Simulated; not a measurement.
# Reflectivity of TiO₂

Anatase (TiO₂) in the tetragonal space group I4₁/amd; a = 3.784 Å and c = 9.515 Å. The run used PBEsol+U (U of 4 eV on Ti d), for independent particles, on a mesh of 10 × 10 × 10 k-points with the bands interpolated in between, with Gaussian lines of 0.17 eV full width. The curve follows from the dielectric function for the field along the optic axis.

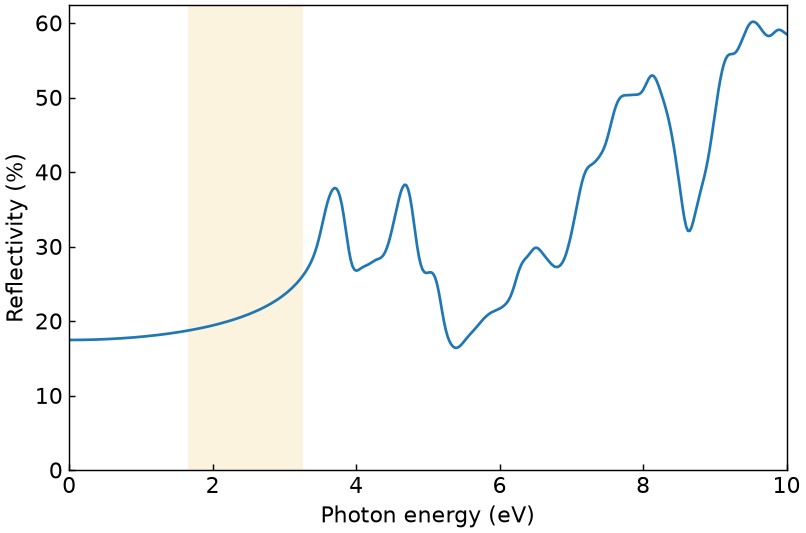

At normal incidence a surface in air reflects 19.4 % of light of 2.0 eV. Visible light is shaded.

The attraction between electron and hole is left out; it would move strength to lower energies. Local fields are left out too. The smallest gap of all, 2.60 eV, is indirect; the weak absorption that sets in there needs phonons and is missing here. The gap depends on the value chosen for U.

Unless a measurement is named, the values are calculated.

Cost of the run (SCF, optical response and bands, PBEsol+U, TiO2, 6 atoms, k-mesh 8×8×8, cutoff 420 eV, dense mesh 10×10×10): 46 s of wall time on 4 threads of Arm Neoverse V1, shared host.
